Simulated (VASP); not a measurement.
# Where the states of Nb₃Sb lie

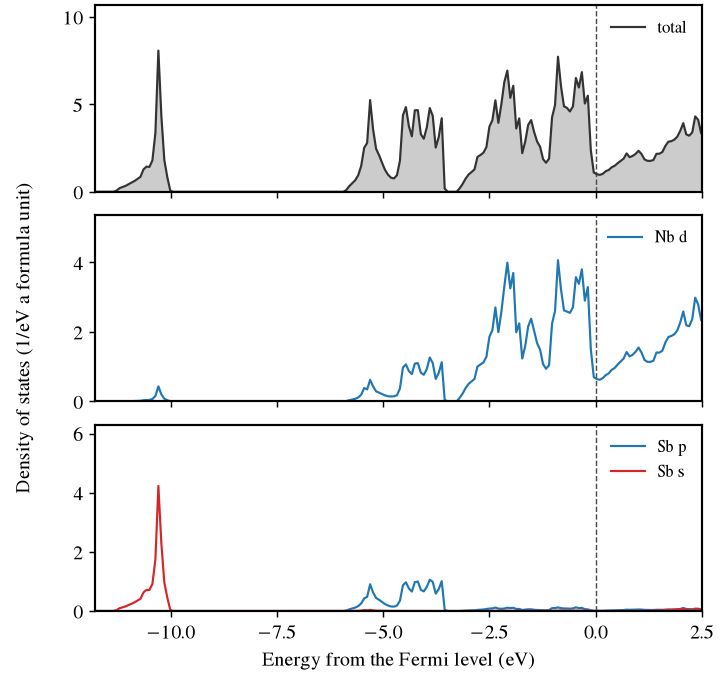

Nb₃Sb (space group Pm3̄n, No. 223); a = 5.171 Å. Calculated in VASP with the PBEsol-D3(BJ) functional (7 × 7 × 7 k-points). The cell was relaxed with PBEsol-D3(BJ). Zero is the Fermi level.

At the Fermi level there are 1.0 states per eV and formula unit; within 0.3 eV of it the states are mostly Nb d (about 60 %). The Fermi level lies in a dip, since the 2 eV below it average 4.2. By $\gamma = \pi^2 k_B^2 N(E_F)/3$ this means an electronic heat capacity of 2.4 mJ/(mol K²) times the temperature, before electron–phonon coupling raises it. The filled states reach without a break from zero down to about −3.2 eV and hold 12 electrons a formula unit; taken together they are mostly Nb d (about 55 %). Below them, between −5.9 and −3.6 eV, lie states for 6 electrons. The next group, from −11.3 to −10.0 eV, holds 2 electrons: mainly Sb s (about 50 %). The run's other 24 electrons a formula unit lie deeper. Shares are parts of the total, and like the curves by orbital they count only what lies inside spheres round the atoms. No spin–orbit coupling is included, which for Sb changes the states noticeably.

Measured cost: 15 s on 4 MPI ranks of Intel Xeon 6975P-C (Granite Rapids), shared host (VASP, SCF and DOS, PBEsol+D3(BJ), Nb3Sb, 8 atoms, k-mesh 7×7×7, cutoff 400 eV).
